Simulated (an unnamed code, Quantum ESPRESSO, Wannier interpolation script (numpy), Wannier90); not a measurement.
# MnGa: intrinsic Hall effects, part 2 of 3

Aim: the intrinsic anomalous Hall and Nernst conductivities of MnGa, and how far they are converged.

Quantum ESPRESSO and Wannier90; PBE, plane waves, spinors with spin–orbit coupling; Wannier interpolation.

So far. Step 2 (The state with spin–orbit coupling): The run ends ferromagnetic, in the typed pattern. Step 6 (A variant): Wannier90 stops at any keyword that it doesn't know. The line has to be spelt as in its list of keywords or removed.

### 8. Check of the interpolation

Level of this step: PBE plane-wave DFT on spinors with spin-orbit coupling, PseudoDojo norm-conserving fully relativistic potentials; Wannier interpolation (Wannier90).

Before any sum the model is held against the path.

The input, w.win:

```
(the same file with)
geninterp = true
```

Run with:

```bash
$ OMP_NUM_THREADS=1 postw90.x w > geninterp.out
```

What it wrote:

```text
[excerpt: banners, tables of k-points and intermediate centres left out]
                                    SYSTEM
                                    ------
                              Lattice Vectors (Ang)
                    a_1     2.747404   0.000000   0.000000
                    a_2    -1.373702   2.379322   0.000000
                    a_3     0.000000   0.000000   4.118838
                   Unit Cell Volume:      26.92468  (Ang^3)
                        Reciprocal-Space Vectors (Ang^-1)
                    b_1     2.286953   1.320373  -0.000000
                    b_2     0.000000   2.640746   0.000000
                    b_3     0.000000  -0.000000   1.525475
 *----------------------------------------------------------------------------*
 |   Site       Fractional Coordinate          Cartesian Coordinate (Ang)     |
 +----------------------------------------------------------------------------+
 | mn   1   0.00000   0.00000   0.00000   |    0.00000   0.00000   0.00000    |
 | ga   1   0.33333   0.66667   0.50000   |   -0.00000   1.58621   2.05942    |
 *----------------------------------------------------------------------------*
 *-------------------------------- POSTW90 -----------------------------------*
 |  Number of Wannier Functions               :                26             |
 |  Number of electrons per state             :                 1             |
 |  Scissor shift applied to conduction bands :             0.000             |
 |  Number of valence bands                   :       not defined             |
 |  Fermi energy (eV)                         :             0.000             |
 |  Output verbosity (1=low, 5=high)          :                 1             |
 |  Timing Level (1=low, 5=high)              :                 1             |
[... cut ...]
 *----------------------------------------------------------------------------*
 *----------------------------------------------------------------------------*
 *------------------------Generic Band Interpolation--------------------------*
 |  Compute Properties at given k-points      :                 T             |
 |  Calculate band gradients                  :                 F             |
 |  Write data into a single file             :                 T             |
 *----------------------------------------------------------------------------*
 *---------------------------------- K-MESH ----------------------------------*
 +----------------------------------------------------------------------------+
 |                    Distance to Nearest-Neighbour Shells                    |
 |                    ------------------------------------                    |
 |          Shell             Distance (Ang^-1)          Multiplicity         |
 |          -----             -----------------          ------------         |
 +----------------------------------------------------------------------------+
 | The b-vectors are chosen automatically                                     |
 | The following shells are used:                       1,  2                 |
 +----------------------------------------------------------------------------+
 |                        Shell   # Nearest-Neighbours                        |
 |                        -----   --------------------                        |
 |                          1               2                                 |
 |                          2               6                                 |
 +----------------------------------------------------------------------------+
 | Completeness relation is fully satisfied [Eq. (B1), PRB 56, 12847 (1997)]  |
 +----------------------------------------------------------------------------+
 |                  b_k Vectors (Ang^-1) and Weights (Ang^2)                  |
 |                  ----------------------------------------                  |
 |            No.         b_k(x)      b_k(y)      b_k(z)        w_b           |
 |            ---        --------------------------------     --------        |
 +----------------------------------------------------------------------------+
 |                           b_k Directions (Ang^-1)                          |
 |                           -----------------------                          |
 |            No.           x           y           z                         |
 |            ---        --------------------------------                     |
 +----------------------------------------------------------------------------+
 Reading restart information from file w.chk :
 written on   at 20:11:47 ... done
 *---------------------------------------------------------------------------*
 |                      Generic Band Interpolation routines                  |
 *---------------------------------------------------------------------------*
 |                                All done.                                  |
 *---------------------------------------------------------------------------*
 *===========================================================================*
 *===========================================================================*
 All done: postw90 exiting
```

On 1 MPI rank of Arm Neoverse V1, shared host.

Wannier model against the run's bands. The electronic bands at the labelled points (eV, zero at the Fermi level; # counts the bands kept):

| point | #7 | #8 | #9 | #10 | #11 | #12 | #13 | #14 |
| --- | --- | --- | --- | --- | --- | --- | --- | --- |
| Γ | -1.54 | -1.45 | -0.83 | -0.78 | 0.41 | 0.50 | 1.84 | 1.89 |
| M | -1.65 | -1.22 | -1.10 | 0.22 | 1.22 | 1.46 | 2.45 | 2.98 |
| K | -2.40 | -2.10 | -0.89 | 0.10 | 0.34 | 0.41 | 1.54 | 1.65 |
| Γ | -1.54 | -1.45 | -0.83 | -0.78 | 0.41 | 0.50 | 1.84 | 1.89 |
| A | -1.41 | -0.89 | -0.83 | -0.65 | 0.48 | 0.56 | 1.76 | 1.80 |
| L | -1.37 | -1.25 | -0.30 | -0.29 | 0.22 | 0.66 | 1.04 | 1.16 |

The same for DFT:

| point | #7 | #8 | #9 | #10 | #11 | #12 | #13 | #14 |
| --- | --- | --- | --- | --- | --- | --- | --- | --- |
| Γ | -1.54 | -1.45 | -0.83 | -0.78 | 0.41 | 0.50 | 1.84 | 1.89 |
| M | -1.65 | -1.22 | -1.10 | 0.22 | 1.22 | 1.46 | 2.45 | 2.98 |
| K | -2.40 | -2.10 | -0.89 | 0.10 | 0.34 | 0.41 | 1.54 | 1.65 |
| Γ | -1.54 | -1.45 | -0.83 | -0.78 | 0.41 | 0.50 | 1.84 | 1.89 |
| A | -1.41 | -0.89 | -0.83 | -0.65 | 0.48 | 0.56 | 1.76 | 1.80 |
| L | -1.37 | -1.25 | -0.30 | -0.29 | 0.22 | 0.66 | 1.04 | 1.16 |

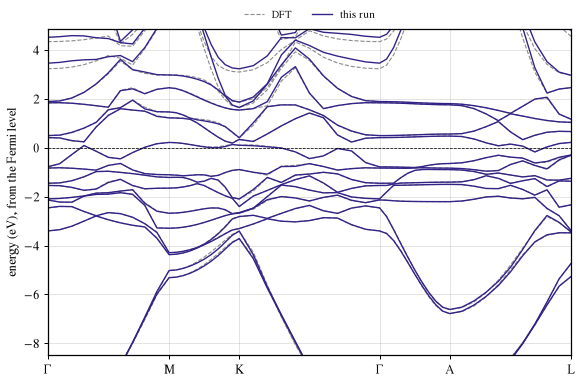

Electronic bands along the path; dashed: DFT.

Numbers from this step:

| Property | Result |
| --- | --- |
| miss along the path near the Fermi energy, r.m.s. | 0.012 eV |
| miss along the path near the Fermi energy, largest | 0.1028 eV |

### 9. Hall conductivity by postw90

postw90 sums the same curvature point by point at zero temperature, here on a coarse mesh as a check of size and sign.

The input, w.win:

```
(the same file with)
berry = true
berry_task = ahc
berry_kmesh = 18 18 12
berry_curv_adpt_kmesh = 3
berry_curv_adpt_kmesh_thresh = 200
fermi_energy_min = 14.9115
fermi_energy_max = 16.9115
fermi_energy_step = 0.1
```

Run with:

```bash
$ OMP_NUM_THREADS=1 mpirun -n 2 postw90.x w > ahc.out
```

What it wrote:

```text
[excerpt: banners, tables of k-points and intermediate centres left out]
                                    SYSTEM
                                    ------
                              Lattice Vectors (Ang)
                    a_1     2.747404   0.000000   0.000000
                    a_2    -1.373702   2.379322   0.000000
                    a_3     0.000000   0.000000   4.118838
                   Unit Cell Volume:      26.92468  (Ang^3)
                        Reciprocal-Space Vectors (Ang^-1)
                    b_1     2.286953   1.320373  -0.000000
                    b_2     0.000000   2.640746   0.000000
                    b_3     0.000000  -0.000000   1.525475
 *----------------------------------------------------------------------------*
 |   Site       Fractional Coordinate          Cartesian Coordinate (Ang)     |
 +----------------------------------------------------------------------------+
 | mn   1   0.00000   0.00000   0.00000   |    0.00000   0.00000   0.00000    |
 | ga   1   0.33333   0.66667   0.50000   |   -0.00000   1.58621   2.05942    |
 *----------------------------------------------------------------------------*
 *-------------------------------- POSTW90 -----------------------------------*
 |  Number of Wannier Functions               :                26             |
 |  Number of electrons per state             :                 1             |
 |  Scissor shift applied to conduction bands :             0.000             |
 |  Number of valence bands                   :       not defined             |
 |  Fermi energy     :      21 steps from   14.912 to   16.912 eV             |
 |  Output verbosity (1=low, 5=high)          :                 1             |
 |  Timing Level (1=low, 5=high)              :                 1             |
[... cut ...]
 ==========    -0.0042    -0.1074  -446.4714
 Fermi energy (ev):   15.9115
  Points triggering refinement:    2( 0.05%)
 AHC (S/cm)       x          y          z
 ==========     0.0657    -0.0316  -211.9044
 Fermi energy (ev):   16.0115
  Points triggering refinement:    0( 0.00%)
 AHC (S/cm)       x          y          z
 ==========    -0.0423     0.0230  -319.8766
 Fermi energy (ev):   16.1115
  Points triggering refinement:   26( 0.67%)
 AHC (S/cm)       x          y          z
 ==========    -0.0370     0.4116  -357.3801
 Fermi energy (ev):   16.2115
  Points triggering refinement:    1( 0.03%)
 AHC (S/cm)       x          y          z
 ==========     0.0101     0.0168  -303.3877
 Fermi energy (ev):   16.3115
  Points triggering refinement:   12( 0.31%)
 AHC (S/cm)       x          y          z
 ==========    -0.0324     0.1505  -836.9483
 Fermi energy (ev):   16.4115
  Points triggering refinement:    8( 0.21%)
 AHC (S/cm)       x          y          z
 ==========    -0.0169    -0.0056 -1029.4059
 Fermi energy (ev):   16.5115
  Points triggering refinement:    0( 0.00%)
 AHC (S/cm)       x          y          z
 ==========     0.0118     0.6564  -542.5243
 Fermi energy (ev):   16.6115
  Points triggering refinement:    2( 0.05%)
 AHC (S/cm)       x          y          z
 ==========     0.0073    -0.0309  -323.0137
 Fermi energy (ev):   16.7115
  Points triggering refinement:    0( 0.00%)
 AHC (S/cm)       x          y          z
 ==========     0.0027     0.1811  -244.1085
 Fermi energy (ev):   16.8115
  Points triggering refinement:   14( 0.36%)
 AHC (S/cm)       x          y          z
 ==========     0.1168     0.2372  -227.7087
 Fermi energy (ev):   16.9115
  Points triggering refinement:    4( 0.10%)
 AHC (S/cm)       x          y          z
 ==========    -0.0792     0.1154  -125.7476
 *===========================================================================*
 *===========================================================================*
 All done: postw90 exiting
```

The job ended (2 MPI ranks).

T = 0 K, mesh [18, 18, 12]. Table of anomalous Hall conductivity, xy by shift of the Fermi energy, zero at the Fermi energy typed for the model:

| shift of the Fermi energy (eV) | anomalous Hall conductivity, xy (S/cm) |
| --- | --- |
| -1.000 | -114 |
| -0.900 | -261 |
| -0.800 | -407 |
| -0.700 | -30.3 |
| -0.600 | -24.7 |
| -0.500 | -10.8 |
| -0.400 | -26.4 |
| -0.300 | -438 |
| -0.200 | -90.2 |
| -0.100 | -446 |
| 0.000 | -212 |
| 0.100 | -320 |
| 0.200 | -357 |
| 0.300 | -303 |
| 0.400 | -837 |
| 0.500 | -1029 |
| 0.600 | -542 |
| 0.700 | -323 |
| 0.800 | -244 |
| 0.900 | -228 |
| 1.000 | -126 |

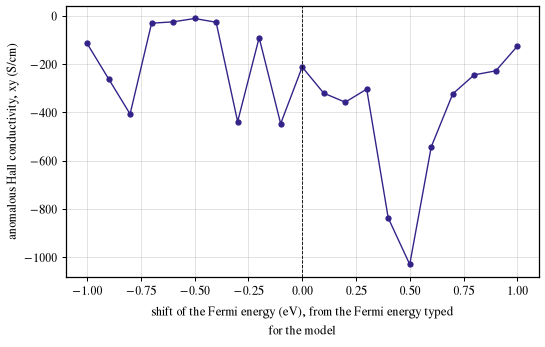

Anomalous Hall conductivity, xy against shift of the Fermi energy.

The scan is centred on the Fermi energy typed for the model. At zero temperature and on this coarse mesh it is a rough check: at zero shift it gives (0, 0, -212) S/cm, and the dense sum at 100 K, made further on, gives (0, 0, -284) at a Fermi energy moved by +20 meV.

(Continued in part 3 of 3.)

[Logs and program files are shortened in this print: banners, set-up blocks, solver, clock and traceback lines can be left out without a mark of their own.]

[Logs are printed without paths, hosts, clocks, repeated set-up lines and the standing remarks that a program may print on its own settings, such as how far it seeks lower states.]

[Hosts, paths, dates, database ids (printed as entryN), source tags and the programs' standing remarks are cut or masked in the printed files.]

[Where a cell is said to come from a database of computed structures, the database is the Materials Project.]

[Lattice constants of own cells that a recipe calls measured were typed without a cited source.]

[This study's Quantum ESPRESSO runs used version 7.5.]
